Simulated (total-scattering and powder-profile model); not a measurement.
# Small-angle scattering by a nanoparticle of MnSe₂O₅

A sphere 2.4 nm across, with 520 atoms, was cut from crystalline MnSe₂O₅, and its scattering of X-rays was summed over all pairs of atoms. It lies in vacuum.

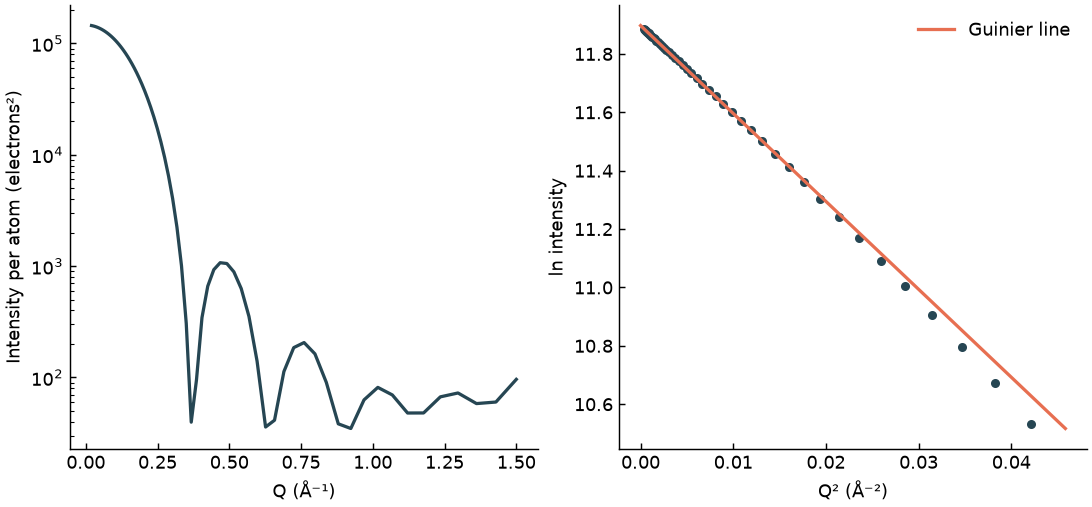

At small Q the intensity follows exp(−Q²R_g²/3). The slope of ln I against Q² is −30.1 Å², so R_g = √(3 × 30.1) = 9.5 Å; the atoms' positions give 9.3 Å. For a smooth sphere R_g = √(3/5) R, 9.3 Å for the radius of 12 Å. The first minimum, at 0.37 Å⁻¹, tells the size too: a sphere has it where QR = 4.49, so R = 12.1 Å. Whether MnSe₂O₅ takes this structure at room conditions isn't tested here.

Unless a measurement is named, the values are calculated.
